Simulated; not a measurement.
## CuO₂: single-point calculation (part 1 of 2)

System: CuO₂ (Cmcm, 6 atoms in the cell).
Method: DFT PBEsol, scalar-relativistic, plane waves, PAW, spin-polarised.

The structure derives from a Materials Project entry. It belongs to a series of runs on one base structure; here: ecut: 850 eV. Figures and captions count atoms from 1; the log counts them from 0 in places.

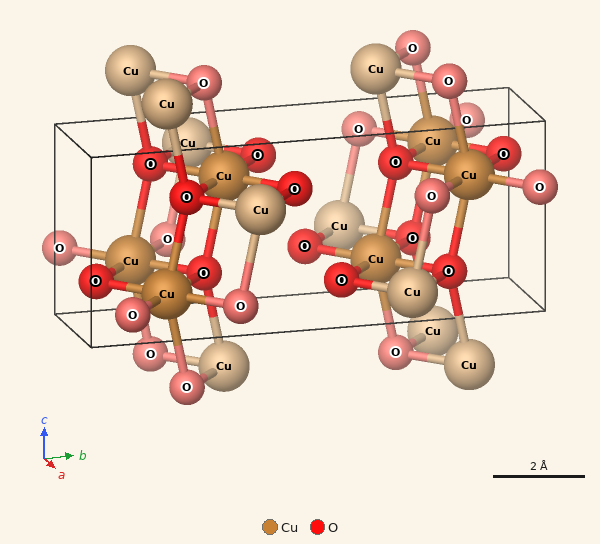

**Figure 1.** The structure as given in the input (ball-and-stick view of the cell 2 times as large as that of the calculation, set on its symmetry axes, seen slightly off an axis; neighbours outside the cell are drawn fainter). An atom can appear more than once, as a periodic image. Near neighbours in the periodic cell (some may lie outside the picture): Cu has 6 O at 1.86 to 2.22 Å; O has 2 Cu at 1.86 Å; O has 4 Cu at 1.90 to 2.22 Å.

**Input**
```yaml
crystal:
  lattice:
    - [1.412615, -5.210747, 0.0]
    - [1.412615, 5.210747, 0.0]
    - [0.0, 0.0, 4.343424]
  atoms:
    - { symbol: Cu, position: [0.832747, 0.167253, 0.25] }
    - { symbol: Cu, position: [0.167253, 0.832747, 0.75] }
    - { symbol: O, position: [0.448514, 0.551486, 0.25], spin: 0.38 }
    - { symbol: O, position: [0.551486, 0.448514, 0.75], spin: 0.38 }
    - { symbol: O, position: [0.21103, 0.78897, 0.25] }
    - { symbol: O, position: [0.78897, 0.21103, 0.75] }
basis:
  ecutwfc: 850
kpoints:
  mp_grid: { grid: [14, 14, 8] }
hamiltonian:
  xc: pbesol
scf:
  occupations: { method: gaussian, width: 0.1 }
output:
  forces: true
  stress: true
  eigenvalues: true
  populations: true
  write_density: true
  write_potential: true
  elf: true
  volumetric_format: npy
magnetization:
  spin_polarized: true
```

Machine: 1 thread of Arm Neoverse V1, 24 GiB of memory available, shared host.

Launched with:
```bash
dft run input.yaml --threads 1 --pin off --max-ram 2560MiB --backend cpu --events-out ev --progress --plain --runs-dir out
```

**Output**
```
Engine: dft, aarch64-unknown-linux-gnu
Pseudopotentials: kind: paw
Pseudopotential: Cu, paw, valence charge 19, recommended cutoff 420 eV (normal), Cu.paw
Pseudopotential: O, paw, valence charge 6, recommended cutoff 420 eV (normal), O.paw
Functional definition: PBEsol
  exchange = pbesol_x
  correlation = pbesol_c
Crystal: 6 atoms, lattice volume = 63.942 Å³
Basis set: ecut = 850 eV, 3587 PW (Γ), exchange–correlation on 108×108×90 points (8 copies of the dense FFT grid, shifted against one another)
Bands: 38, of which v1, the nominal top of the filled ones, is band 31 counted from 1 (30 counted from 0)
Symmetry: 8 space group operations
Space group: Cmcm (ITA 63), of the structure as read, at distance tolerance 4.0e-5 Å
Magnetic group: BNS 63.457 (UNI 555), of the structure as read, at distance tolerance 4.0e-5 Å
k-points: 285 of 1568
Non-local potential: Cu, projectors of the file, l = 0: 3, l = 1: 2, l = 2: 3, l = 3: 1
Non-local potential: O, projectors of the file, l = 0: 2, l = 1: 2, l = 2: 1
PAW form: soft (Blöchl's): semilocal exchange-correlation on the pseudo side does not see the compensation charge
PAW frozen core: Cu, regenerated for the run's functional, and the local potential with it (the file was generated under x = pbe(κ = 0.804, μ = 0.2195149727645171), c = pbe(β = 0.06672455060314922))
PAW frozen core: O, regenerated for the run's functional, and the local potential with it (the file was generated under x = pbe(κ = 0.804, μ = 0.2195149727645171), c = pbe(β = 0.06672455060314922))
PAW one-centre angular grid: Cu, 590 points (default); XC on 64 Gauss nodes
PAW one-centre angular grid: O, 110 points (default); XC on 64 Gauss nodes
Initial density: superposition of atomic densities (chi_scale 0.1, normalization cell, long waves kept (reshape's long-wave potential 0.24 eV rms))
Starting moments: Σ|m| = 0.76 μB on 2 of 6 sites
Initial wavefunctions: pseudopotential atomic-orbital guess
Functional: x = pbesol(κ = 0.804, μ = 0.12345679012345678), c = pbesol(β = 0.046)
SCF iter   1: F=—  HF=-15411.796330 eV  |F-HF|=—  |Δ(HF+E_count)|=         —  Δρ=7.40e-2 (↑7.40e-2 ↓6.30e-2)  dr2=1.77e1  dr2_m=4.03e-2  M=0.387 μB ∫|m|=0.489 μB  β_m=0.30  ethr=3.10e-3  ⟨swp⟩=5.4  Hψ=77353  notcnv=0
preconditioner: auto → Kerker (q_TF=auto, 2.714 Å⁻¹)  [metal: Δε(μ)=0.002 eV  Ē_g=12.206 eV  σ=0.100 eV  W_gap=0.01  n_scr=14 (ndim 8)  ℏωp=31.5 eV  f_vac=0.074  D(μ)=2.33/eV (n_scr^D=14)]
spin=Collinear: Kerker preconditioning applied to the charge; magnetization (m = ρ↑ − ρ↓) channel mixes plain (no charge-response kernel on spin).
SCF iter   2: F=—  HF=-15411.254013 eV  |F-HF|=—  |Δ(HF+E_count)|=   5.42e-1  Δρ=6.69e-2 (↑6.12e-2 ↓6.69e-2)  dr2=6.99e0  dr2_m=4.29e-2  M=0.489 μB ∫|m|=0.587 μB  β_m=0.30  ethr=3.10e-3  ⟨swp⟩=2.3  Hψ=39008  notcnv=0  defer=1211
spin-set hold released at iteration 2 (site moments show no strong build): the magnetisation degrees of freedom join the quasi-Newton model from the next iteration; the mixer history was kept
SCF iter   3: F=—  HF=-15410.874952 eV  |F-HF|=—  |Δ(HF+E_count)|=   3.79e-1  Δρ=2.03e-2 (↑2.03e-2 ↓1.95e-2)  dr2=5.49e-1  dr2_m=1.39e-2  M=0.448 μB ∫|m|=0.542 μB  β_m=0.13  ethr=3.10e-3  ⟨swp⟩=2.1  Hψ=35578  notcnv=0  defer=1051
SCF iter   4: F=—  HF=-15411.006099 eV  |F-HF|=—  |Δ(HF+E_count)|=   1.31e-1  Δρ=1.82e-2 (↑1.78e-2 ↓1.82e-2)  dr2=3.39e-1  dr2_m=9.63e-3  M=0.501 μB ∫|m|=0.582 μB  β_m=0.16  ethr=8.86e-4  ⟨swp⟩=2.0  Hψ=24078  notcnv=0  defer=1024
SCF iter   5: F=—  HF=-15411.127249 eV  |F-HF|=—  |Δ(HF+E_count)|=   1.21e-1  Δρ=7.56e-3 (↑7.17e-3 ↓7.56e-3)  dr2=1.51e-1  dr2_m=2.62e-3  M=0.527 μB ∫|m|=0.591 μB  β_m=0.33  ethr=5.47e-4  ⟨swp⟩=2.0  Hψ=36700  notcnv=0  defer=1000
SCF iter   6: F=—  HF=-15411.099086 eV  |F-HF|=—  |Δ(HF+E_count)|=   2.82e-2  Δρ=4.86e-3 (↑4.86e-3 ↓3.60e-3)  dr2=2.56e-2  dr2_m=3.72e-3  M=0.594 μB ∫|m|=0.651 μB  β_m=0.44  ethr=2.43e-4  ⟨swp⟩=1.9  Hψ=24440  notcnv=0  defer=978
SCF iter   7: F=—  HF=-15411.100857 eV  |F-HF|=—  |Δ(HF+E_count)|=   1.77e-3  Δρ=3.73e-3 (↑2.39e-3 ↓3.73e-3)  dr2=3.63e-2  dr2_m=1.42e-3  M=0.599 μB ∫|m|=0.656 μB  β_m=0.66  ethr=4.13e-5  ⟨swp⟩=2.6  Hψ=30597  notcnv=0  defer=971
SCF iter   8: F=—  HF=-15411.103250 eV  |F-HF|=—  |Δ(HF+E_count)|=   2.39e-3  Δρ=3.32e-3 (↑2.77e-3 ↓3.32e-3)  dr2=2.33e-2  dr2_m=1.61e-3  M=0.641 μB ∫|m|=0.700 μB  β_m=0.64  ethr=4.13e-5  ⟨swp⟩=1.0  Hψ=20811  notcnv=0  defer=970
SCF iter   9: F=—  HF=-15411.103821 eV  |F-HF|=—  |Δ(HF+E_count)|=   5.71e-4  Δρ=2.29e-3 (↑2.29e-3 ↓1.53e-3)  dr2=9.87e-4  dr2_m=1.79e-3  M=0.714 μB ∫|m|=0.781 μB  β_m=0.82  ethr=3.75e-5  ⟨swp⟩=2.7  Hψ=31934  notcnv=0  defer=970
SCF iter  10: F=—  HF=-15411.106294 eV  |F-HF|=—  |Δ(HF+E_count)|=   2.47e-3  Δρ=2.57e-3 (↑2.57e-3 ↓1.02e-3)  dr2=6.70e-3  dr2_m=1.16e-3  M=0.782 μB ∫|m|=0.858 μB  β_m=0.82  ethr=1.59e-6  ⟨swp⟩=2.0  Hψ=34719  notcnv=0  defer=958
SCF iter  11: F=—  HF=-15411.107389 eV  |F-HF|=—  |Δ(HF+E_count)|=   1.10e-3  Δρ=1.85e-3 (↑1.85e-3 ↓1.49e-3)  dr2=4.51e-3  dr2_m=4.02e-4  M=0.825 μB ∫|m|=0.909 μB  β_m=0.70  ethr=1.59e-6  ⟨swp⟩=2.0  Hψ=38239  notcnv=0  defer=956
SCF iter  12: F=—  HF=-15411.107352 eV  |F-HF|=—  |Δ(HF+E_count)|=   3.72e-5  Δρ=4.48e-4 (↑4.48e-4 ↓2.20e-4)  dr2=1.44e-4  dr2_m=4.92e-5  M=0.864 μB ∫|m|=0.956 μB  β_m=0.85  ethr=1.59e-6  ⟨swp⟩=2.0  Hψ=33842  notcnv=0  defer=956
SCF iter  13: F=—  HF=-15411.107440 eV  |F-HF|=—  |Δ(HF+E_count)|=   8.75e-5  Δρ=1.66e-4 (↑8.24e-5 ↓1.66e-4)  dr2=2.34e-5  dr2_m=5.06e-6  M=0.873 μB ∫|m|=0.970 μB  β_m=0.92  ethr=2.33e-7  ⟨swp⟩=2.0  Hψ=33588  notcnv=0  defer=952
SCF iter  14: F=—  HF=-15411.107428 eV  |F-HF|=—  |Δ(HF+E_count)|=   1.13e-5  Δρ=8.42e-5 (↑7.31e-5 ↓8.42e-5)  dr2=4.46e-6  dr2_m=2.62e-6  M=0.871 μB ∫|m|=0.970 μB  β_m=0.96  ethr=3.77e-8  ⟨swp⟩=2.2  Hψ=31250  notcnv=0  defer=952
SCF iter  15: F=—  HF=-15411.107431 eV  |F-HF|=—  |Δ(HF+E_count)|=   2.84e-6  Δρ=6.92e-5 (↑3.89e-5 ↓6.92e-5)  dr2=3.45e-6  dr2_m=1.17e-6  M=0.868 μB ∫|m|=0.968 μB  β_m=0.98  ethr=7.20e-9  ⟨swp⟩=2.0  Hψ=32611  notcnv=0  defer=952
SCF iter  16: F=—  HF=-15411.107432 eV  |F-HF|=—  |Δ(HF+E_count)|=   1.07e-6  Δρ=3.10e-5 (↑2.45e-5 ↓3.10e-5)  dr2=5.02e-7  dr2_m=3.43e-7  M=0.866 μB ∫|m|=0.967 μB  β_m=0.99  ethr=5.56e-9  ⟨swp⟩=2.0  Hψ=33065  notcnv=0  defer=952
SCF iter  17: F=—  HF=-15411.107433 eV  |F-HF|=—  |Δ(HF+E_count)|=   7.42e-7  Δρ=2.60e-5 (↑2.60e-5 ↓2.16e-5)  dr2=1.70e-6  dr2_m=8.96e-9  M=0.862 μB ∫|m|=0.965 μB  β_m=1.00  ethr=8.09e-10  ⟨swp⟩=2.0  Hψ=35849  notcnv=0  defer=952
SCF iter  18: F=—  HF=-15411.107433 eV  |F-HF|=—  |Δ(HF+E_count)|=   1.21e-7  Δρ=1.89e-5 (↑1.58e-5 ↓1.89e-5)  dr2=8.54e-7  dr2_m=7.18e-9  M=0.863 μB ∫|m|=0.966 μB  β_m=0.73  ethr=8.09e-10  ⟨swp⟩=2.0  Hψ=31791  notcnv=0  defer=952
SCF iter  19: F=—  HF=-15411.107433 eV  |F-HF|=—  |Δ(HF+E_count)|=   4.19e-8  Δρ=8.73e-6 (↑6.74e-6 ↓8.73e-6)  dr2=1.47e-7  dr2_m=3.00e-9  M=0.862 μB ∫|m|=0.966 μB  β_m=0.87  ethr=8.09e-10  ⟨swp⟩=1.0  Hψ=20693  notcnv=0  defer=952
SCF iter  20: F=-15411.107433 eV  HF=-15411.107433 eV  |F-HF|=1.79e-8  |Δ(HF+E_count)|=  7.02e-10  Δρ=3.13e-6 (↑2.66e-6 ↓3.13e-6)  dr2=2.19e-8  dr2_m=5.66e-10  M=0.862 μB ∫|m|=0.965 μB  ethr=1.61e-10  ⟨swp⟩=12.3  Hψ=129354  notcnv=0
SCF 1 converged in 20 iterations: F = -15411.107433 eV  dr2 = 2.19e-8
  greatest PAW one-centre occupation: 1.000 electrons in one spin orbital (limit 2), on the Cu atom at site 1 (counted from 0), in its partial waves of l = 0
```

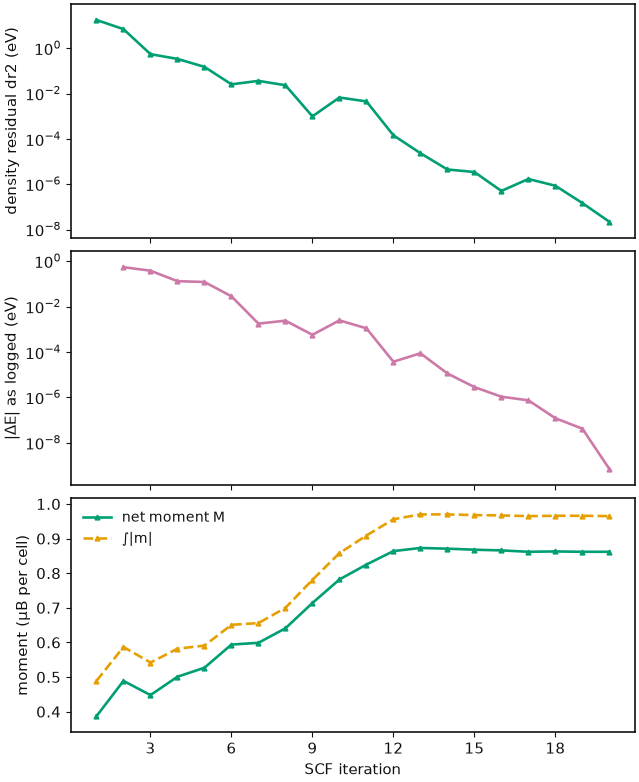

**Figure 2.** Convergence of the self-consistent field: density residual dr2, size of the energy change and magnetic moment against the SCF iteration. The residual falls unevenly and jumps up by a factor of two or more 2 times on the way down. The net moment goes from 0.4 to 0.9 μB per cell.

```
SCF converged after 20 iterations
Magnetization: 0.8623 μB (31.4312 up, 30.5688 down)
Absolute magnetization: 0.9868 μB (∫|ρ↑−ρ↓|, with the PAW one-centre terms)
Spin contamination: 0.0666 ħ² per cell (⟨S²⟩ above its minimum at these occupations)
Per-site moments (μB) at R_I (Å): [(0.04158500483143429, 0.7663001259711121), (0.04158500483143433, 0.7663001259711121), (0.34688601585640133, 0.7663001259711121), (0.3468860158564016, 0.7663001259711121), (0.005445565397773484, 0.7831532600912476), (0.005445565397773217, 0.7831532600912476)]
Free energy (F): -15411.107433 eV
Harris-Foulkes:  -15411.107433 eV  (|F-HF|=1.79e-8)
Internal energy: -15411.089699 eV  (E = F + TS)
E sigma→0 (E₀):  -15411.098566 eV
Entropy (-TS):   -0.017734 eV (-2.956 meV/atom)
Fermi energy:    7.314405 eV
```
